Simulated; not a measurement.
**Formation energy and levels of the vacancy V_O in ZrO2 (P2_1/c)**

Aim: at which Fermi levels does V_O in ZrO2 (P2_1/c) change its charge? The model is a cell of 192 host atoms with 1 O taken out.

Program: an electronic-structure code. Level of theory: place-levels on PBEsol runs: charge-transition levels and formation energies with image-charge correction and potential alignment at the atomic sites; PAW set soft_1. Results are calculated unless marked as measured.

## Step 1: The starting structure

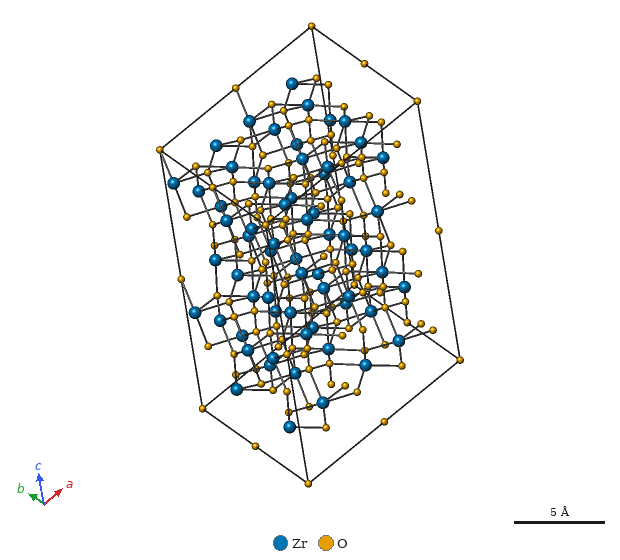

The starting structure, seen slightly off an axis (zirconium blue, oxygen orange). Bonds to atoms that aren't drawn are left out. Some periodic images of atoms are drawn too.

The cell holds 191 atoms: 64 Zr and 127 O. Cell: a = 14.860 Å, b = 13.458 Å, c = 14.622 Å, α = 63.7°, β = 65.4°, γ = 61.9°. It derives from ZrO2 (space group P2_1/c). Nearest the centre at fractional (0.484, 0.437, 0.598): Zr30 at 2.05 Å, Zr96 at 2.06 Å, Zr79 at 2.15 Å, O85 at 2.54 Å, O166 at 2.58 Å, O35 at 2.80 Å, O178 at 2.80 Å, O140 at 2.83 Å.

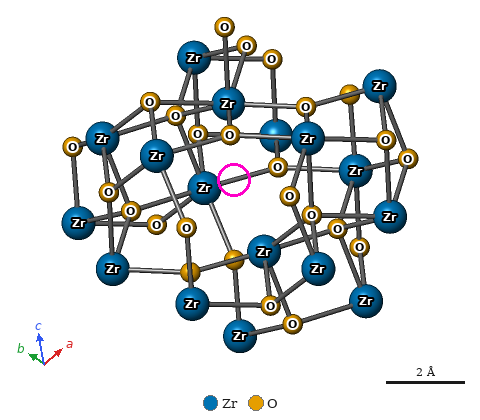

The atoms within 5 Å of the centre. A ring marks the centre wherever it is empty.

Screening for the image-charge correction: ε∞ = principal values (5.00, 5.46, 5.47), ε0 = principal values (16.87, 21.49, 23.56), computed on the host (DFPT, PBEsol).

The cell's shortest repeat is 13.5 Å.

## Step 2: The runs of each charge state

Levels follow from differences of total energies between charge states, each relaxed by itself.

Each atom starts 0.04 Å or so off its site in a random direction. Forces are taken at the zone centre alone. The cell holds 1 electron fewer than the neutral one, with a uniform background that keeps it neutral on the whole. The electron count is odd, so at least one spin is unpaired; this run locks the moment at 1 μB.

One of the inputs; charge, spin and start change from state to state.

The input, qp1_M1.relax/input.yaml:

```yaml
crystal:
  lattice:
    - [-0.87669963, 5.21122792, 5.2229316]
    - [4.25120869, 0.0, 5.2158191]
    - [5.12790832, 5.21122792, -0.0071125]
  atoms:
    - { symbol: Zr, position: [0.012203, 0.778323, 0.944525] }
    - { symbol: Zr, position: [0.512203, 0.278323, 0.444525] }
    - { symbol: Zr, position: [0.055475, 0.235051, 0.487797] }
    - { symbol: Zr, position: [0.555475, 0.735051, 0.987797] }
    - { symbol: Zr, position: [0.444525, 0.264949, 0.012203] }
    - { symbol: Zr, position: [0.944525, 0.764949, 0.512203] }
    - { symbol: Zr, position: [0.487797, 0.721677, 0.555475] }
    - { symbol: Zr, position: [0.987797, 0.221677, 0.055475] }
    - { symbol: O, position: [0.467447, 0.3739, 0.696078] }
    - { symbol: O, position: [0.967447, 0.8739, 0.196078] }
    - { symbol: O, position: [0.303922, 0.037425, 0.032553] }
    - { symbol: O, position: [0.803922, 0.537425, 0.532553] }
    - { symbol: O, position: [0.363433, 0.657054, 0.894285] }
    - { symbol: O, position: [0.863433, 0.157054, 0.394285] }
    - { symbol: O, position: [0.394285, 0.085228, 0.363433] }
    - { symbol: O, position: [0.894285, 0.585228, 0.863433] }
    - { symbol: O, position: [0.105715, 0.414772, 0.136567] }
    - { symbol: O, position: [0.605715, 0.914772, 0.636567] }
    - { symbol: O, position: [0.136567, 0.842946, 0.605715] }
    - { symbol: O, position: [0.636567, 0.342946, 0.105715] }
    - { symbol: O, position: [0.196078, 0.462575, 0.467447] }
    - { symbol: O, position: [0.696078, 0.962575, 0.967447] }
    - { symbol: O, position: [0.032553, 0.1261, 0.803922] }
    - { symbol: O, position: [0.532553, 0.6261, 0.303922] }
  supercell: [2, 2, 2]
  defects: [{ vacancy: 33 }]
total_charge: 1
basis:
  ecutwfc: 420
  xc_grid: 2
hamiltonian:
  xc: pbesol
  pseudopotentials: { kind: paw, paw: { folder: soft_1 }, xc_functional: pbe }
kpoints:
  mp_grid: { grid: [1, 1, 1] }
magnetization:
  spin_polarized: true
  initial_magnetization: 1
  spin_locking: { lock_magnetization: hard }
scf:
  occupations: { method: fixed }
  max_iter: 100
output:
  forces: true
  charged_corrections:
    epsilon: [[5.4, 0.0, 0.17], [0.0, 5.46, 0.0], [0.17, 0.0, 5.07]]
    static_epsilon: [[23.33, 0.0, 1.23], [0.0, 21.49, 0.0], [1.23, 0.0, 17.1]]
    defect_position: [0.483723, 0.43695, 0.598039]
relax:
  f_tol: 0.02
  max_steps: 60
  random_displacement: { amplitude: 0.04, seed: 2317 }
checkpoint:
  write: "../qp1_M1.relax.run"
  compress: false
  write_wavefunctions: true
  write_every: 100000
```

On the command line:

```console
> dft run input.yaml --threads 32 --pin off --max-ram 84787MiB --backend cuda --events-out ev --progress --plain --runs-dir out --max-vram 78GiB
```

The relaxed structure is kept and the sampling changed to a 2×2×2 shifted mesh.

The run of this state that the levels use, under PBEsol:

The input, qp1_M1.mesh/input.yaml:

```yaml
crystal:
  checkpoint: "../qp1_M1.relax.run"
  host: checkpoint
total_charge: 1
basis:
  ecutwfc: 420
  xc_grid: 2
hamiltonian:
  xc: pbesol
  pseudopotentials: { kind: paw, paw: { folder: soft_1 }, xc_functional: pbe }
kpoints:
  mp_grid: { grid: [2, 2, 2], shift: [0.5, 0.5, 0.5] }
magnetization:
  spin_polarized: true
  initial_magnetization: 1
  spin_locking: { lock_magnetization: hard }
scf:
  occupations: { method: fixed }
  max_iter: 100
output:
  forces: true
  charged_corrections:
    epsilon: [[5.4, 0.0, 0.17], [0.0, 5.46, 0.0], [0.17, 0.0, 5.07]]
    static_epsilon: [[23.33, 0.0, 1.23], [0.0, 21.49, 0.0], [1.23, 0.0, 17.1]]
    defect_position: [0.483723, 0.43695, 0.598039]
  eigenvalues: true
checkpoint:
  read: "../qp1_M1.relax.run"
  write: "../qp1_M1.mesh.run"
  compress: false
  write_wavefunctions: false
  write_every: 100000
```

Relaxations under PBEsol at the zone centre alone; times on 1 × NVIDIA GB200 with 32 threads of Arm Neoverse V2, shared host:

| charge | moment (μB) | occupations | outcome | steps | largest displacement against the far atoms (Å) | time |
| --- | --- | --- | --- | --- | --- | --- |
| 0 | 0 | fixed | converged | 8 | 0.09 | 11 s |
| +1 | 1 | fixed | converged | 5 | 0.18 | 11 s |

Single points under PBEsol at a 2×2×2 shifted mesh; times on 1 × NVIDIA GB200 with 32 threads of Arm Neoverse V2, shared host:

| charge | moment (μB) | occupations | outcome | time |
| --- | --- | --- | --- | --- |
| 0 | 0 | fixed | converged | 5.8 s |
| +1 | 1 | fixed | converged | 10 s |

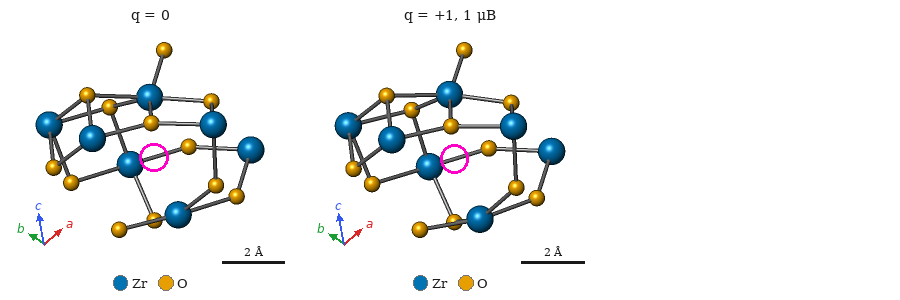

The structures near the centre after relaxation with PBEsol, by charge. A ring marks the centre wherever it is empty.

Distances (Å) from the ideal centre to the nearest atoms after relaxation with PBEsol:

| charge | moment (μB) | 1. | 2. | 3. | 4. | 5. | 6. |
| --- | --- | --- | --- | --- | --- | --- | --- |
| 0 | 0 | Zr 2.02 | Zr 2.06 | Zr 2.17 | O 2.46 | O 2.53 | O 2.73 |
| +1 | 1 | Zr 2.16 | Zr 2.16 | Zr 2.23 | O 2.37 | O 2.51 | O 2.66 |

## Step 3: place-levels, PBEsol, the zone centre alone

qp1_M1.gamma/input.yaml, as its differences from qp1_M1.mesh/input.yaml of step 2:

```diff
@@ -11,3 +11,3 @@
 kpoints:
-  mp_grid: { grid: [2, 2, 2], shift: [0.5, 0.5, 0.5] }
+  mp_grid: { grid: [1, 1, 1] }
 magnetization:
@@ -28,3 +28,3 @@
   read: "../qp1_M1.relax.run"
-  write: "../qp1_M1.mesh.run"
+  write: "../qp1_M1.gamma.run"
   compress: false
```

Run time: 2.7 s. Hardware: 1 × NVIDIA GB200 with 32 threads of Arm Neoverse V2, shared host; peak memory 2.4 GiB.

The input, levels.gamma.yaml:

```yaml
host:
  run: host.gamma.run
states: [q0.gamma.run, qp1_M1.gamma.run]
geometry_from:
  q0.gamma.run: q0.relax.run
  qp1_M1.gamma.run: qp1_M1.relax.run
  host.gamma.run: host.relax.run
chemical_potentials:
  O:
    energy: -558.291301
    dataset: <sha256 of the dataset>
```

On the command line:

```console
> dft place-levels levels.gamma.yaml -- --threads 32 --pin off --max-ram 84787MiB --backend cuda --max-vram 78GiB
```

Numbers of over 12 decimals in the logs are rounded to 6 here.

Output:

```text
(+1/0) 3.028 eV above the valence edge, 0.568 eV under the conduction edge
formation energy of charge +1: +3.209 eV with the Fermi level at the valence edge
formation energy of charge 0: +6.237 eV with the Fermi level at the valence edge
  edges by pbesol, gap 3.596 eV; the host is sampled to repeats of 13.46 Å
[... the lines on each state left out ...]
```

Run time: 0.24 s. Hardware: 32 threads.

Under PBEsol the gap is 3.60 eV, (+1/0) 3.03 eV.

## Step 4: place-levels, PBEsol, one point at (¼, ¼, ¼)

The energy is taken again at one point at (¼, ¼, ¼), on the same structure.

qp1_M1.quarter/input.yaml, as its differences from qp1_M1.gamma/input.yaml of step 3:

```diff
@@ -11,3 +11,3 @@
 kpoints:
-  mp_grid: { grid: [1, 1, 1] }
+  mp_grid: { grid: [1, 1, 1], shift: [0.25, 0.25, 0.25] }
 magnetization:
@@ -26,5 +26,7 @@
   eigenvalues: true
+  eigenstates: { localisation: true }
+  efg: {}
 checkpoint:
   read: "../qp1_M1.relax.run"
-  write: "../qp1_M1.gamma.run"
+  write: "../qp1_M1.quarter.run"
   compress: false
```

The job ended after 12 s (1 × NVIDIA GB200 with 32 threads; peak memory 2.8 GiB; 3.2 min of CPU time).

The input, levels.quarter.yaml:

```yaml
host:
  run: host.quarter.run
states: [q0.quarter.run, qp1_M1.quarter.run]
geometry_from:
  q0.quarter.run: q0.relax.run
  qp1_M1.quarter.run: qp1_M1.relax.run
  host.quarter.run: host.relax.run
chemical_potentials:
  O:
    energy: -558.291301
    dataset: <sha256 of the dataset>
```

On the command line:

```console
> dft place-levels levels.quarter.yaml -- --threads 32 --pin off --max-ram 84787MiB --backend cuda --max-vram 78GiB
```

Output:

```text
(+1/0) 3.029 eV above the valence edge, 0.567 eV under the conduction edge
formation energy of charge +1: +3.210 eV with the Fermi level at the valence edge
formation energy of charge 0: +6.239 eV with the Fermi level at the valence edge
  edges by pbesol, gap 3.596 eV; the host is sampled to repeats of 14.62 Å
[... the lines on each state left out ...]
```

Wall time 0.27 s (32 threads).

Under PBEsol the gap is 3.60 eV, (+1/0) 3.03 eV; the stage before (PBEsol, at other k-points) gave a gap of 3.60 eV and levels within 0.00 eV of these.

## Step 5: place-levels, PBEsol, a 2×2×2 shifted mesh

A charged cell interacts with its images and the background, and its potential has another zero than the host's. place-levels removes the first by a point-charge model, screened by the static dielectric constant since the ions have relaxed around the charge, and the second by comparing potentials at atoms far from the defect.

The host is a run of the defect-free crystal in the same cutoffs, grids and k-points, so that basis and sampling errors cancel in part in the differences. The host is run in a cell of 24 atoms on a matching mesh. Its band edges are searched through the zone by a band path, so the gap is smaller than, or equal to, that on the mesh. Chemical potentials are energies per atom of O (O2 molecule), run with the same functional and cutoff.

The input, levels.mesh.yaml:

```yaml
host:
  run: host.mesh.run
states: [q0.mesh.run, qp1_M1.mesh.run]
geometry_from:
  q0.mesh.run: q0.relax.run
  qp1_M1.mesh.run: qp1_M1.relax.run
  host.mesh.run: host.relax.run
chemical_potentials:
  O:
    energy: -558.291301
    dataset: <sha256 of the dataset>
```

On the command line:

```console
> dft place-levels levels.mesh.yaml -- --threads 32 --pin off --max-ram 84787MiB --backend cuda --max-vram 78GiB
```

Output:

```text
(+1/0) 3.028 eV above the valence edge, 0.568 eV under the conduction edge
formation energy of charge +1: +3.209 eV with the Fermi level at the valence edge
formation energy of charge 0: +6.237 eV with the Fermi level at the valence edge
  edges by pbesol, gap 3.596 eV; the host is sampled to repeats of 29.24 Å
  the defect's cells are sampled to repeats of 29.24 Å, like sampling
  charge +1: -335820.4248 eV with its correction of +0.033 eV, at epsilon [[23.33, 0, 1.23], [0, 21.49, 0], [1.23, 0, 17.1]], aligned at sites: -0.0445 eV, mean over 86 atomic sites at or beyond 6.73 Å from the defect at [0.4837, 0.4370, 0.5980], with [...]
  charge 0: +0.000 eV for its dipole among its images, +0.000 omitted
  of states[1] (qp1_M1.mesh.run): how wide its charge is, is not read beside other atoms or cores, and a band state would take no correction. [...]
```

The job ended after 0.29 s (32 threads).

Under PBEsol the gap is 3.60 eV, (+1/0) 3.03 eV; the stage before (PBEsol, at other k-points) gave a gap of 3.60 eV and levels within 0.00 eV of these.

Levels between the charges placed, in eV above the valence top:

|  | gap (eV) | (+1/0) |
| --- | --- | --- |
| PBEsol | 3.60 | 3.03 |

Corrections by state:

| charge | moment (μB) | image terms and alignment (eV) | band filling (eV) | ε used | over the lowest of its charge, as the program ranks them, band filling apart (eV) |
| --- | --- | --- | --- | --- | --- |
| +1 | 1.0 | 0.033 | - | principal values (16.87, 21.49, 23.56) | 0.000 |
| 0 | 0.0 | 0.000 | - | - | 0.000 |

From the program's caveats on the states, each cut to its opening words:

- charge +1 (1 μB): how wide its charge is, is not read beside other atoms or cores, and a band state would take no correction
- charge +1 (1 μB): flagged: stability check not made

The host's formation energy from the elements is -3.521 eV per atom; it sets how far the chemical potentials can move.

Limit set by the element alone; other compounds of these elements are not counted. Chemical potentials from the elements' reference states: O 0.00 eV, Zr -10.56 eV. Formation energy by charge state (O-rich; gap 3.60 eV):

| charge | at valence top (eV) | at conduction bottom (eV) | correction included (eV) |
| --- | --- | --- | --- |
| +1 | 3.21 | 6.80 | 0.03 |
| 0 | 6.24 | 6.24 | 0.00 |

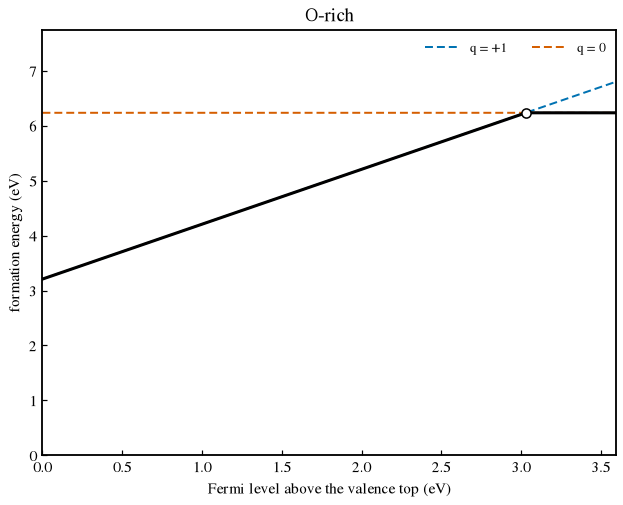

Formation energy against Fermi level; the thick line follows the lowest charge state and circles mark the transition levels.

Limit set by the element alone; other compounds of these elements are not counted. Chemical potentials from the elements' reference states: Zr 0.00 eV, O -5.28 eV. Formation energy by charge state (Zr-rich; gap 3.60 eV):

| charge | at valence top (eV) | at conduction bottom (eV) | correction included (eV) |
| --- | --- | --- | --- |
| +1 | -2.07 | 1.52 | 0.03 |
| 0 | 0.95 | 0.95 | 0.00 |

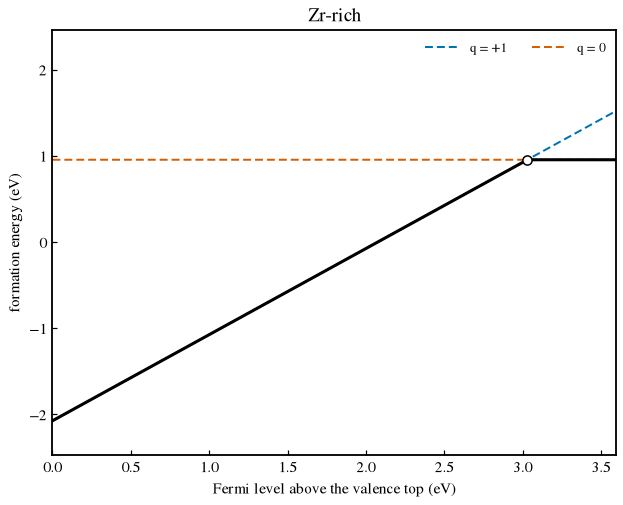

Formation energy against Fermi level; the thick line follows the lowest charge state and circles mark the transition levels.

## Step 6: Side by side

Levels between neighbouring charges, in eV above each run's own valence top:

|  | gap (eV) | (+1/0) | GPU time a state at this stage (restarts are quicker than cold starts) |
| --- | --- | --- | --- |
| PBEsol, zone centre alone | 3.60 | 3.03 | 2.4 s |
| PBEsol, (¼, ¼, ¼) | 3.60 | 3.03 | 8.5 s |
| PBEsol, 2×2×2 shifted mesh | 3.60 | 3.03 | 8.1 s |

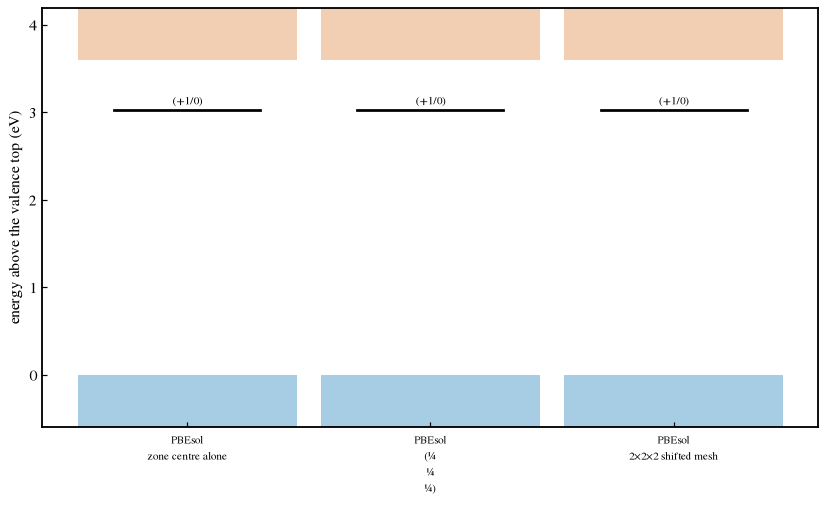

Levels between stable charges at each rung, each against its own band edges (shaded).

## Step 7: Results

```
gap of the host                                                          : 3.60 eV (PBEsol)
level (plus 1/0)                                                         : 3.03 eV above the valence top
lowest of the charges placed, just above the valence top (0.02 eV)       : +1
lowest of the charges placed, just below the conduction bottom (0.02 eV) : 0
lowest formation energy at mid-gap of the charges run, O-rich            : 5.01 eV
lowest formation energy at mid-gap of the charges run, Zr-rich           : -0.28 eV
```

What this shows: Of the charges placed (0 and +1), the lowest changes at 3.03 eV (+1/0) above the valence top, in a gap of 3.60 eV. Charges above +1 and below 0 were not placed, so these runs say nothing of levels that involve them. States placed: +1 at 1 μB; 0 at 0 μB. Other spin states or structures, where not listed, weren't placed. Limits: PBEsol makes the gap too small and tends to spread out bound carriers; where a gas molecule sets a chemical potential or the host's formation energy, its binding is uncorrected.

[Logs are printed without paths, hosts, clocks, repeated set-up lines and the standing remarks that a program may print on its own settings, such as how far it seeks lower states.]

[Hosts, paths, dates, database ids (printed as entryN), source tags and the programs' standing remarks are cut or masked in the printed files.]

[Where a table of states has a column of steps, it counts the stored structures, which are thinned; the runs took as many ionic steps or more.]

[A defect's name tells the site on which it was built; relaxed atoms can leave that site.]

[For some hosts the program warned that the k-mesh of the response run may be too coarse for force constants and the static dielectric constant; such warnings are not shown here.]
